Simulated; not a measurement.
YHSe

```xyz
3
Lattice="3.8773 0.0000 0.0000 -1.9387 3.3578 0.0000 0.0000 0.0000 3.9052" Properties=species:S:1:pos:R:3 pbc="T T T"
Y     0.0000    0.0000    0.0000
H     0.0000    2.2386    0.0000
Se    1.9387    1.1193    1.9526
```

Space group P-6m2; a structure from a database of computed crystals, not necessarily the ambient phase; changed on purpose from its base cell (in-plane strain +0.01, out-of-plane length and atoms relaxed by PAW).

Level of theory: DFT, r2SCAN, PAW with the program's default frozen-core files, scalar-relativistic; relaxation of cell and atoms.

Core electrons are frozen (PAW), and the valence fields are smoothed inside the atomic spheres.

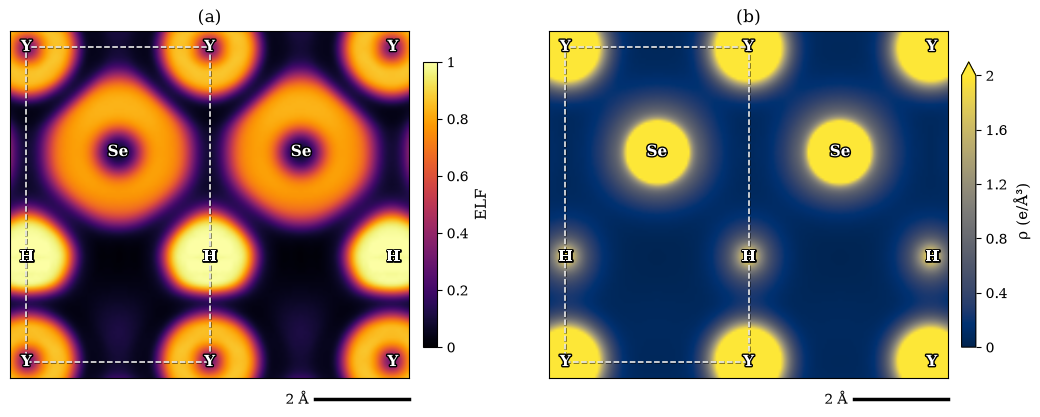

Figure 1. (a) electron localisation function; (b) valence charge density (pseudo) on the (110) plane of the conventional cell.

What does the map show?

The plane passes through Y, H and Se nuclei. Y–H (2.24 Å): ρ at the midpoint is about 0.35 e/Å³; the ELF climbs to about 1 towards the hydrogen. Y–Se (2.97 Å): ρ at the midpoint is about 0.22 e/Å³; the ELF is about 0.35 at the midpoint; an ionic contact with no shared pair. Between the atoms the lowest density in this plane is 0.03 e/Å³. The features right at Y lie inside the PAW spheres, where the map follows smoothed inner orbitals and isn't to be read closely.

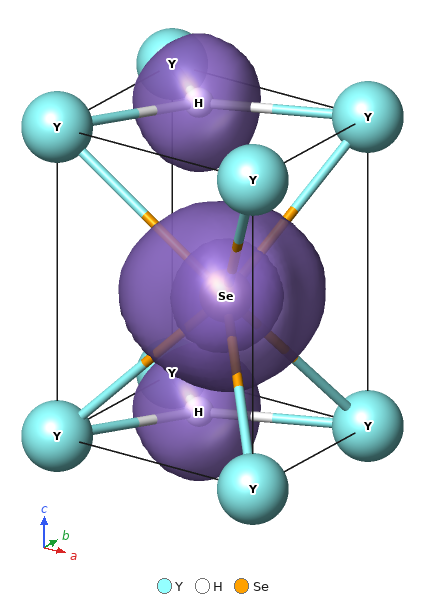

Figure 2. Isosurface of the ELF at 0.75 (purple), seen slightly off an axis. Only the valence region is drawn (cores and ρ < 0.01 e/Å³ removed). Sticks mark near contacts.

Identify the bonds, lone pairs and shells in this picture.

At this value the surface marks out one region around a hydrogen nucleus and one region wrapped around Se (its valence shell), counted in one cell of 3 atoms. Any copies at cell faces, edges or corners count once.

Does the calculation make it a metal, or give it a gap?

It is gapped, with a Kohn–Sham gap of 1.9 eV on the k-point mesh, an upper bound to the gap of this method.

The r2SCAN relaxation behind this (3 atoms in its input) took 40 s of wall time on one thread of Arm Neoverse V1, with a peak memory of 0.49 GiB. Launch command: `dft run input.yaml --threads 1 --pin off --max-ram 3072MiB --backend cpu --events-out ev --progress --plain --runs-dir out`. The host was shared, so the time is rough. The program was a development build.
